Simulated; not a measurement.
Single-point calculation, with input and output: CH$_{4}$AlNSi

- system: CH$_{4}$AlNSi
- method: RHF-CCSD(T), frozen core/def2-TZVPP

The geometry comes from this level: PBE0-D4/def2-TZVP.

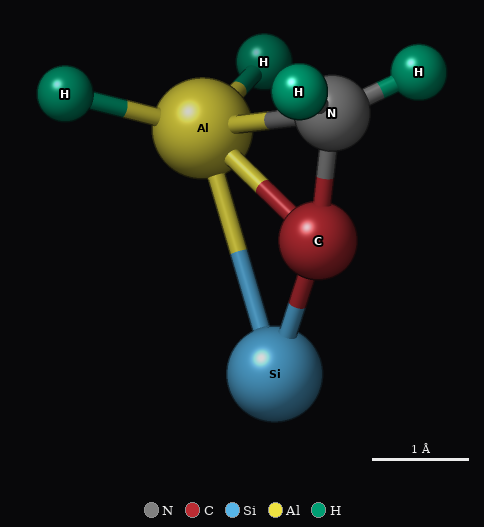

Fig. 1: The structure as given in the input (ball-and-stick view, seen at a tilt). Sticks mark near contacts.

**Input file**
```yaml
crystal:
  periodic: [false, false, false]
  atoms:
    - {symbol: N, position_ang: [0.267269, -0.597788, 1.178593]}
    - {symbol: C, position_ang: [-0.708448, -0.802065, 0.198319]}
    - {symbol: Si, position_ang: [-1.728084, -0.655825, -1.094935]}
    - {symbol: Al, position_ang: [0.171434, 1.006007, -0.130617]}
    - {symbol: H, position_ang: [-0.067425, -0.477749, 2.129138]}
    - {symbol: H, position_ang: [1.074308, -1.212261, 1.145752]}
    - {symbol: H, position_ang: [-0.386265, 2.251877, 0.673794]}
    - {symbol: H, position_ang: [1.517597, 1.027061, -0.965901]}
basis:
  gaussian: {orbitals: def2-TZVPP}
correlation: {method: ccsd_t}
```

Launched with:
```bash
dft run in.yaml --threads 2 --pin off --events-out ev --progress --plain --max-ram 4352MiB
```

**What the program printed**
```
Functional definition: HF
  name "HF"
  cite "Fock, Z. Phys. 61, 126 (1930) doi:10.1007/BF01340294"
  parent pbe
  exchange = exact_x
  correlation = 0
1190 factors; integrals over basis functions are off by at most 1.1e-3 eV
mean field evaluation 1: about -17016.0326 eV, gradient 3.6e1 eV
mean field evaluation 2: about -17016.3031 eV, gradient 3.6e1 eV
mean field evaluation 4: about -17019.7833 eV, gradient 5.3e0 eV
mean field evaluation 8: about -17019.8999 eV, gradient 4.0e-1 eV
mean field evaluation 16: about -17019.9017 eV, gradient 2.4e-6 eV
mean field -17019.90166966 eV, -625.4698498565 hartree, gradient 2.4e-6 eV, S^2 0.000000; 0 other end points of the search recorded, 0 dependent functions left out
12 core orbitals not correlated: weight in the atoms' cores, before any rotation towards them, 1.000 or more for the frozen orbitals, at most 0.000 for the correlated occupied ones
reference -17019.90166966 eV, -625.4698498565 hartree; 10, 10 occupied and 180, 180 virtual orbitals, 1190 factors
second order -15.43574789 eV of doubles, -0.00000000 eV of singles
cycle   1  -15.59004301 eV  change   -1.5e-1 eV  update   1.1e-1
cycle   2  -16.09461159 eV  change   -5.0e-1 eV  update   3.7e-2
cycle   3  -16.21733520 eV  change   -1.2e-1 eV  update   1.8e-2
cycle   4  -16.20727544 eV  change    1.0e-2 eV  update   5.2e-3
cycle   5  -16.20805001 eV  change   -7.7e-4 eV  update   2.8e-3
cycle   6  -16.20840519 eV  change   -3.6e-4 eV  update   1.0e-3
cycle   7  -16.20778398 eV  change    6.2e-4 eV  update   4.1e-4
cycle   8  -16.20787053 eV  change   -8.7e-5 eV  update   1.7e-4
cycle   9  -16.20790219 eV  change   -3.2e-5 eV  update   5.5e-5
cycle  10  -16.20786347 eV  change    3.9e-5 eV  update   2.3e-5
cycle  11  -16.20787645 eV  change   -1.3e-5 eV  update   9.7e-6
```

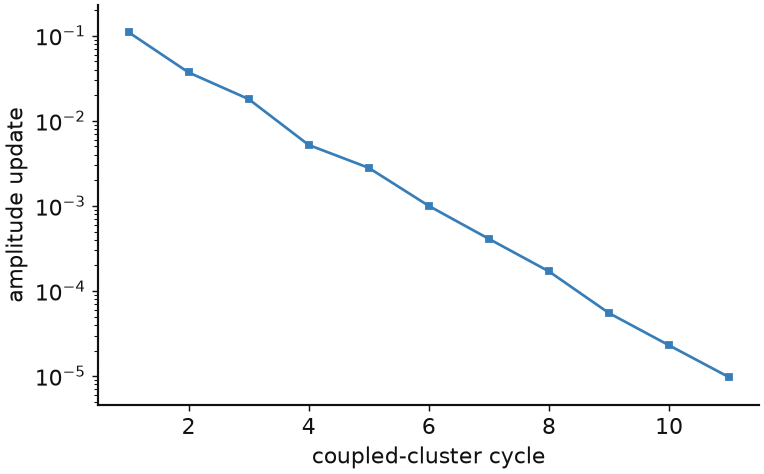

Fig. 2: Convergence of the coupled-cluster equations: amplitude update against the coupled-cluster cycle. The residual falls at every step.

```
perturbative correction -0.83988849 eV, -0.0308653329 hartree
Total energy: -17036.94943461 eV, -626.0963436627 hartree
```

**Summary**

- outcome: converged
- total energy: −17036.9494 eV
- mean-field energy: −17019.9017 eV
- CCSD correlation: −16.2079 eV
- (T) correction: −0.8399 eV
- T1 diagnostic: 0.015
- SCF solution under orbital rotations: stable
- hardware: 2 threads of AMD EPYC, 15 GiB of memory available, shared host
- wall time: 18 s (CPU time 34 s)
- peak memory: 2.3 GiB
